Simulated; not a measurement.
Run report: CH₉NSi, nudged elastic band

CH₉NSi, computed with RKS PBE0-D4/def2-SVP.

Figures and captions count atoms from 1; the log counts them from 0 in places.

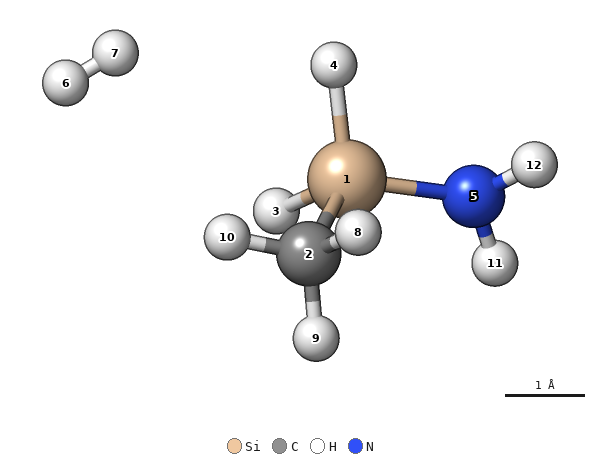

**Figure 1.** The input geometry (ball-and-stick view, seen at a tilt; atoms are numbered from 1 in the order of the input).

## Input
```yaml
crystal:
  periodic: [false, false, false]
  atoms:
    - {symbol: Si, position_ang: [-0.280272, -0.409170, -0.321886]}
    - {symbol: C, position_ang: [0.449795, 1.272771, 0.050376]}
    - {symbol: H, position_ang: [0.832136, -1.352280, -0.620102]}
    - {symbol: H, position_ang: [-1.024331, -0.873938, 0.881832]}
    - {symbol: N, position_ang: [-1.373826, -0.491717, -1.647867]}
    - {symbol: H, position_ang: [1.818516, -1.157595, 2.793910]}
    - {symbol: H, position_ang: [1.102211, -1.304089, 2.643091]}
    - {symbol: H, position_ang: [-0.332943, 1.998797, 0.285467]}
    - {symbol: H, position_ang: [1.018230, 1.652794, -0.802547]}
    - {symbol: H, position_ang: [1.125951, 1.216236, 0.908397]}
    - {symbol: H, position_ang: [-1.035674, -0.448230, -2.595011]}
    - {symbol: H, position_ang: [-2.299789, -0.103480, -1.575660]}
basis:
  gaussian: {orbitals: def2-SVP}
hamiltonian: {xc: pbe0, dispersion: d4}
neb:
  images: 5
  climbing: true
  max_iterations: 40
  initial_path: idpp
  final_atoms:
    - {symbol: Si, position_ang: [-0.685146, -0.761528, -0.647751]}
    - {symbol: C, position_ang: [1.474198, 1.641443, 1.413739]}
    - {symbol: H, position_ang: [0.496886, -0.292618, -1.415435]}
    - {symbol: H, position_ang: [-1.492212, 0.390801, -0.170981]}
    - {symbol: N, position_ang: [-1.668986, -1.692132, -1.708784]}
    - {symbol: H, position_ang: [1.220328, 0.603236, 1.627107]}
    - {symbol: H, position_ang: [-0.174338, -1.476105, 0.560999]}
    - {symbol: H, position_ang: [1.184197, 2.265606, 2.258453]}
    - {symbol: H, position_ang: [0.944819, 1.972113, 0.520662]}
    - {symbol: H, position_ang: [2.548164, 1.724917, 1.249923]}
    - {symbol: H, position_ang: [-1.249969, -2.419518, -2.265627]}
    - {symbol: H, position_ang: [-2.597941, -1.956115, -1.422304]}
```

Machine: 4 threads of Arm Neoverse V1, 23 GiB of memory available, shared host.

Launch command:
```bash
dft run in.yaml --threads 4 --pin off --events-out ev --progress --plain --max-ram 9574MiB
```

## The program's output
```
Functional definition: PBE0
  name "PBE0"
  cite "Adamo & Barone, J. Chem. Phys. 110, 6158 (1999) doi:10.1063/1.478522"
  cite "Perdew, Burke & Ernzerhof, Phys. Rev. Lett. 77, 3865 (1996) doi:10.1103/PhysRevLett.77.3865"
  parent pbe
  parameter a = 0.25
  parameter kappa = 0.804
  parameter beta = 0.06672455060314922
  exchange = (1 - a)*pbe_x(kappa = kappa, mu = beta*pi^2/3) + a*exact_x
  correlation = pbe_c(beta = beta)
985 factors; integrals over basis functions are off by at most 3.8e-4 eV
mean field evaluation 1: about -10532.5264 eV, gradient 6.0e1 eV
mean field evaluation 2: about -10528.4574 eV, gradient 7.1e1 eV
mean field evaluation 4: about -10540.2853 eV, gradient 3.0e0 eV
mean field evaluation 8: about -10540.3134 eV, gradient 4.2e-2 eV
mean field -10540.31341750 eV, -387.3493736120 hartree, gradient 1.4e-5 eV, S^2 0.000000; 0 other end points of the search recorded, 0 dependent functions left out
the calculation of the forces begins
reference -10540.31344627 eV, -387.3493746692 hartree; 18, 18 occupied and 73, 73 virtual orbitals, 985 factors
985 factors; integrals over basis functions are off by at most 1.0e-3 eV
mean field evaluation 16: about -10532.8694 eV, gradient 6.0e1 eV
mean field -10540.66365142 eV, -387.3622444714 hartree, gradient 4.5e-5 eV, S^2 0.000000; 0 other end points of the search recorded, 0 dependent functions left out
[... from here on the field's lines of each further geometry are left out, up to the last ...]
WARN: NEB end point (image 0): max|allowed force component| = 5.140e-1 eV/Å (the criterion of neb.relax_end_points is 1.000e-2). That is over neb.f_tol: it is no minimum, so the barrier can be far off. Relax it first
WARN: NEB end point (image 6): max|allowed force component| = 2.975e-1 eV/Å (the criterion of neb.relax_end_points is 1.000e-2). That is over neb.f_tol: it is no minimum, so the barrier can be far off. Relax it first
NEB iter   1: max|band force component| = 4.143e0 eV/Å  barrier→ = 7.6715 eV  barrier← = 7.9958 eV  Δτ_max = 0.2000 Å  (172 SCF iters)
NEB iter   2: max|band force component| = 3.716e0 eV/Å  barrier→ = 6.6412 eV  barrier← = 6.9655 eV  Δτ_max = 0.2000 Å  (135 SCF iters)
NEB iter   3: max|band force component| = 4.868e0 eV/Å  barrier→ = 5.1492 eV  barrier← = 5.4735 eV  Δτ_max = 0.1017 Å  (136 SCF iters)
NEB iter   4: max|band force component| = 2.998e0 eV/Å  barrier→ = 4.1910 eV  barrier← = 4.5154 eV  Δτ_max = 0.2000 Å  (129 SCF iters)
NEB iter   5: max|band force component| = 2.165e0 eV/Å  barrier→ = 3.1790 eV  barrier← = 3.5033 eV  Δτ_max = 0.1023 Å  (134 SCF iters)
NEB iter   6: max|band force component| = 1.458e0 eV/Å  barrier→ = 2.5825 eV  barrier← = 2.9069 eV  Δτ_max = 0.1017 Å  (122 SCF iters)
NEB iter   7: max|band force component| = 8.524e-1 eV/Å  barrier→ = 2.2716 eV  barrier← = 2.5960 eV  Δτ_max = 0.1024 Å  (118 SCF iters)
NEB iter   8: max|band force component| = 7.147e-1 eV/Å  barrier→ = 2.1068 eV  barrier← = 2.4311 eV  Δτ_max = 0.1013 Å  (115 SCF iters)
NEB iter   9: max|band force component| = 5.430e-1 eV/Å  barrier→ = 2.0712 eV  barrier← = 2.3956 eV  Δτ_max = 0.1494 Å  (115 SCF iters)
NEB iter  10: max|band force component| = 4.196e-1 eV/Å  barrier→ = 2.0681 eV  barrier← = 2.3925 eV  CI = image 3  Δτ_max = 0.2000 Å  (119 SCF iters)
NEB iter  11: max|band force component| = 5.118e-1 eV/Å  barrier→ = 2.2754 eV  barrier← = 2.5997 eV  CI = image 3  Δτ_max = 0.2000 Å  (118 SCF iters)
NEB iter  12: max|band force component| = 9.017e-1 eV/Å  barrier→ = 2.3427 eV  barrier← = 2.6670 eV  CI = image 3  Δτ_max = 0.1992 Å  (123 SCF iters)
NEB iter  13: max|band force component| = 8.805e-1 eV/Å  barrier→ = 2.3124 eV  barrier← = 2.6367 eV  CI = image 3  Δτ_max = 0.1972 Å  (121 SCF iters)
NEB iter  14: max|band force component| = 6.668e-1 eV/Å  barrier→ = 2.4894 eV  barrier← = 2.8137 eV  CI = image 3  Δτ_max = 0.2000 Å  (126 SCF iters)
NEB iter  15: max|band force component| = 1.082e0 eV/Å  barrier→ = 2.6220 eV  barrier← = 2.9464 eV  CI = image 3  Δτ_max = 0.1014 Å  (124 SCF iters)
NEB iter  16: max|band force component| = 4.481e-1 eV/Å  barrier→ = 2.5940 eV  barrier← = 2.9183 eV  CI = image 3  Δτ_max = 0.1633 Å  (123 SCF iters)
NEB iter  17: max|band force component| = 3.376e-1 eV/Å  barrier→ = 2.6014 eV  barrier← = 2.9257 eV  CI = image 3  Δτ_max = 0.1040 Å  (112 SCF iters)
NEB iter  18: max|band force component| = 2.119e-1 eV/Å  barrier→ = 2.5763 eV  barrier← = 2.9006 eV  CI = image 3  Δτ_max = 0.0523 Å  (110 SCF iters)
NEB iter  19: max|band force component| = 1.750e-1 eV/Å  barrier→ = 2.5703 eV  barrier← = 2.8946 eV  CI = image 3  Δτ_max = 0.0199 Å  (109 SCF iters)
NEB iter  20: max|band force component| = 1.066e-1 eV/Å  barrier→ = 2.5682 eV  barrier← = 2.8926 eV  CI = image 3  Δτ_max = 0.0155 Å  (109 SCF iters)
NEB iter  21: max|band force component| = 1.014e-1 eV/Å  barrier→ = 2.5676 eV  barrier← = 2.8919 eV  CI = image 3  Δτ_max = 0.0254 Å  (103 SCF iters)
the calculation of the forces begins
reference -10540.65945864 eV, -387.3620903895 hartree; 18, 18 occupied and 73, 73 virtual orbitals, 985 factors
these checks for a lower state are left out or cut short: stability, starts, cluster_reference, orbital_swaps, neighbouring_geometries, increment
985 factors; integrals over basis functions are off by at most 1.1e-3 eV
mean field -10537.78286764 eV, -387.2563776201 hartree, gradient 1.8e-6 eV, S^2 0.000000; 0 other end points of the search recorded, 0 dependent functions left out
the calculation of the forces begins
reference -10537.78289558 eV, -387.2563786466 hartree; 18, 18 occupied and 73, 73 virtual orbitals, 985 factors
NEB iter  22: max|band force component| = 3.817e-2 eV/Å  barrier→ = 2.5665 eV  barrier← = 2.8908 eV  CI = image 3  CI's point: of a kind that is not told: the force calls were inconclusive, a negative curvature could not be distinguished from the path's own, the only one lies far off the path, or fixed occupations may fill a level only in part  Δτ_max = 0.0000 Å  (971 SCF iters)
```

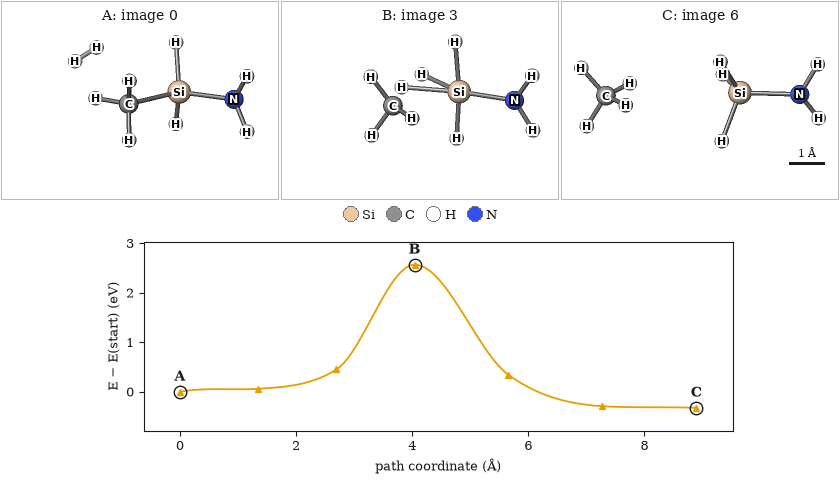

**Figure 2.** Images of the last band (counted from 0; ball-and-stick, seen at an oblique angle) above the energy along the path; the line is a cubic interpolation that uses the forces. The highest image is number 3, 2.566 eV above the start and 2.891 eV above the end (the climbing image); the end lies 0.324 eV below the start. The path is 8.89 Å long. The band converged in 22 iterations. The end points carry forces over 0.1 eV/Å, so they aren't fully relaxed minima and the barriers are approximate.

```
Total energy: -10537.89511601 eV, -387.2605026716 hartree
Atom 0 at    -0.277851    -0.575284    -0.068027 Å, force     0.012185     0.000600     0.037924 eV/Å
Atom 1 at     0.828203     1.066889     0.739950 Å, force    -0.007972     0.016190    -0.017803 eV/Å
Atom 2 at     1.009663    -1.158413    -0.569117 Å, force     0.013136    -0.008341    -0.003718 eV/Å
Atom 3 at    -1.478952    -0.103756     0.696231 Å, force    -0.016240     0.003687     0.002274 eV/Å
Atom 4 at    -1.094196    -0.678251    -1.588736 Å, force    -0.003608     0.003703    -0.006439 eV/Å
Atom 5 at     0.594706    -0.183253     1.324931 Å, force    -0.009467    -0.014594    -0.010389 eV/Å
Atom 6 at     0.212755    -1.210562     1.431447 Å, force     0.006941     0.012461    -0.008317 eV/Å
Atom 7 at     0.411326     1.655240     1.571455 Å, force     0.001908    -0.008075     0.000166 eV/Å
Atom 8 at     0.594057     1.626089    -0.183256 Å, force     0.002441    -0.005921     0.004996 eV/Å
Atom 9 at     1.925669     1.012614     0.799382 Å, force     0.000196    -0.002647     0.003075 eV/Å
Atom 10 at    -0.657571    -1.024638    -2.435778 Å, force     0.003852     0.000194    -0.001833 eV/Å
Atom 11 at    -2.067804    -0.426577    -1.718482 Å, force    -0.003371     0.002744     0.000063 eV/Å
Dipole moment:    -0.014287     0.192138    -0.188795 e Å
```

## The last band as extended XYZ (Å, eV, eV/Å)
```
12
Properties=species:S:1:pos:R:3:forces:R:3 image=0 energy=-10540.46156
Si   -0.2803   -0.4092   -0.3219    0.0811  -0.0386   0.1160
C     0.4498    1.2728    0.0504   -0.0317  -0.1072  -0.0063
H     0.8321   -1.3523   -0.6201    0.1244  -0.0944  -0.0181
H    -1.0243   -0.8739    0.8818   -0.0670  -0.0456   0.1346
N    -1.3738   -0.4917   -1.6479   -0.0457  -0.1409  -0.0101
H     1.8185   -1.1576    2.7939    0.5127   0.1071   0.1063
H     1.1022   -1.3041    2.6431   -0.5140  -0.1047  -0.1116
H    -0.3329    1.9988    0.2855   -0.2042   0.1977   0.0621
H     1.0182    1.6528   -0.8025    0.1518   0.1066  -0.2241
H     1.1260    1.2162    0.9084    0.1762  -0.0080   0.2219
H    -1.0357   -0.4482   -2.5950    0.0946   0.0130  -0.2856
H    -2.2998   -0.1035   -1.5757   -0.2783   0.1149   0.0149
12
Properties=species:S:1:pos:R:3:forces:R:3 image=1 energy=-10540.40147
Si   -0.2771   -0.3786   -0.2823    0.0012   0.0004  -0.0093
C     0.5695    1.2288    0.2226   -0.0101   0.0053  -0.0103
H     0.7716   -1.4223   -0.5185   -0.0038   0.0003  -0.0068
H    -1.1796   -0.8212    0.8300    0.0089  -0.0168   0.0044
N    -1.1975   -0.2512   -1.7464    0.0043   0.0105  -0.0019
H     1.2763   -0.7695    2.4751    0.0250  -0.0157   0.0399
H     0.8938   -1.4178    2.3686    0.0155  -0.0126   0.0285
H    -0.0406    1.8120    0.9294   -0.0230   0.0129  -0.0266
H     0.7431    1.8511   -0.6688    0.0141  -0.0081  -0.0183
H     1.5444    1.0379    0.6973   -0.0150  -0.0020   0.0144
H    -0.9037   -0.7524   -2.5748   -0.0123   0.0069  -0.0073
H    -2.2002   -0.1167   -1.7324   -0.0047   0.0189  -0.0068
12
Properties=species:S:1:pos:R:3:forces:R:3 image=2 energy=-10540.01165
Si   -0.2578   -0.3668   -0.1949    0.0143   0.1450  -0.0842
C     0.7036    1.1744    0.3978   -0.0884   0.0597  -0.2055
H     0.7795   -1.4296   -0.3803   -0.1469  -0.1902   0.1501
H    -1.3639   -0.5447    0.7976    0.0572  -0.2749   0.0365
N    -1.0877   -0.3518   -1.7157    0.0225   0.2126  -0.1065
H     0.8198   -0.5388    1.8944    0.1141  -0.2303   0.3810
H     0.5263   -1.2418    1.8960    0.1608  -0.0202   0.3059
H     0.3197    1.5838    1.3482   -0.0811  -0.0460  -0.1395
H     0.6025    1.9562   -0.3641    0.0269   0.2121  -0.1129
H     1.7814    0.9828    0.5386   -0.1005  -0.0355  -0.1289
H    -0.7238   -0.8957   -2.4878    0.0110   0.0832  -0.0476
H    -2.0996   -0.3278   -1.7297    0.0101   0.0845  -0.0485
12
Properties=species:S:1:pos:R:3:forces:R:3 image=3 energy=-10537.89509
Si   -0.2779   -0.5753   -0.0680    0.0122   0.0006   0.0379
C     0.8282    1.0669    0.7399   -0.0080   0.0162  -0.0178
H     1.0097   -1.1584   -0.5691    0.0131  -0.0083  -0.0037
H    -1.4790   -0.1038    0.6962   -0.0162   0.0037   0.0023
N    -1.0942   -0.6783   -1.5887   -0.0036   0.0037  -0.0064
H     0.5947   -0.1833    1.3249   -0.0095  -0.0146  -0.0104
H     0.2128   -1.2106    1.4314    0.0069   0.0125  -0.0083
H     0.4113    1.6552    1.5715    0.0019  -0.0081   0.0002
H     0.5941    1.6261   -0.1833    0.0024  -0.0059   0.0050
H     1.9257    1.0126    0.7994    0.0002  -0.0026   0.0031
H    -0.6576   -1.0246   -2.4358    0.0039   0.0002  -0.0018
H    -2.0678   -0.4266   -1.7185   -0.0034   0.0027   0.0001
12
Properties=species:S:1:pos:R:3:forces:R:3 image=4 energy=-10540.12037
Si   -0.4658   -0.8505   -0.2185   -0.1076  -0.1534  -0.0710
C     1.0593    1.2118    1.1316    0.1255   0.1074   0.1902
H     0.9690   -0.7616   -0.6292   -0.0205   0.2341  -0.0352
H    -1.2903    0.1994    0.4547    0.1255   0.1744  -0.1047
N    -1.2760   -1.0537   -1.7251   -0.1369  -0.2576  -0.0601
H     0.7557    0.1889    1.4086    0.1385   0.2491   0.0542
H    -0.3587   -1.8569    0.9013   -0.2946  -0.3704  -0.2982
H     0.6238    1.8917    1.8707    0.1358   0.1750   0.1352
H     0.6959    1.4957    0.1351    0.0454  -0.0600   0.1459
H     2.1534    1.2395    1.1276    0.1430   0.1648   0.1341
H    -0.7263   -1.1511   -2.5689   -0.0811  -0.1308  -0.0421
H    -2.1400   -0.5532   -1.8881   -0.0729  -0.1324  -0.0483
12
Properties=species:S:1:pos:R:3:forces:R:3 image=5 energy=-10540.75347
Si   -0.6167   -0.8875   -0.5165   -0.0100  -0.0005  -0.0229
C     1.2943    1.4059    1.5300    0.0146   0.0140   0.0205
H     0.8362   -0.6388   -0.7536   -0.0116   0.0050  -0.0088
H    -1.2675    0.2588    0.1840    0.0023   0.0013  -0.0129
N    -1.3721   -1.0375   -2.0642   -0.0046  -0.0061  -0.0142
H     0.9504    0.3925    1.7774    0.0160   0.0149   0.0218
H    -0.7024   -2.0647    0.4173   -0.0187  -0.0159  -0.0259
H     0.8964    2.1139    2.2683    0.0178   0.0171   0.0204
H     0.9342    1.6781    0.5300    0.0143   0.0129   0.0221
H     2.3916    1.4296    1.5430    0.0160   0.0160   0.0202
H    -0.9623   -1.6323   -2.7745   -0.0204  -0.0277  -0.0100
H    -2.3820   -1.0181   -2.1412   -0.0157  -0.0310  -0.0104
12
Properties=species:S:1:pos:R:3:forces:R:3 image=6 energy=-10540.78591
Si   -0.6332   -0.6584   -0.7966    0.0503   0.0341   0.0851
C     1.3587    1.4193    1.7337    0.0012  -0.0002   0.0014
H     0.7295   -0.3451   -1.2979    0.1507   0.0441  -0.0364
H    -1.3642    0.5875   -0.4501   -0.0636   0.1393   0.0504
N    -1.4950   -1.4413   -2.0631    0.0067   0.1250  -0.1228
H     0.9354    0.4225    1.8566   -0.1178  -0.2744   0.0311
H    -0.4725   -1.4441    0.4641    0.0367  -0.0666   0.1655
H     0.9876    2.0699    2.5251   -0.1015   0.1774   0.2159
H     1.0670    1.8245    0.7653   -0.0827   0.1087  -0.2694
H     2.4453    1.3602    1.7892    0.2962  -0.0161   0.0145
H    -1.0699   -2.2136   -2.5504    0.1213  -0.2288  -0.1525
H    -2.4887   -1.5813   -1.9759   -0.2975  -0.0425   0.0173
```

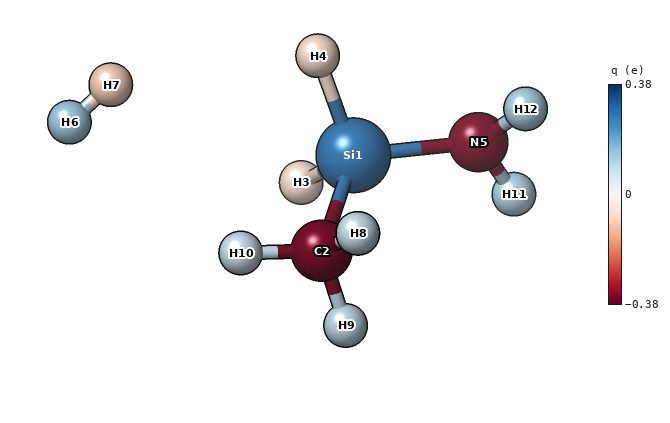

**Figure 3.** Mulliken charges, as the colour of each atom (ball-and-stick view, seen at a tilt; atoms are numbered from 1 in the order of the input). By element: Si +0.29, C −0.36, H −0.10 to +0.15 and N −0.36 e.

## Results in brief

| quantity | value |
| --- | --- |
| outcome | converged |
| highest image above the start | 2.567 eV |
| highest image above the end | 2.891 eV |
| dipole moment (one image of the band) | 1.30 D |
| wall time | 2.1 min (CPU time 7.8 min) |
| peak memory | 0.47 GiB |
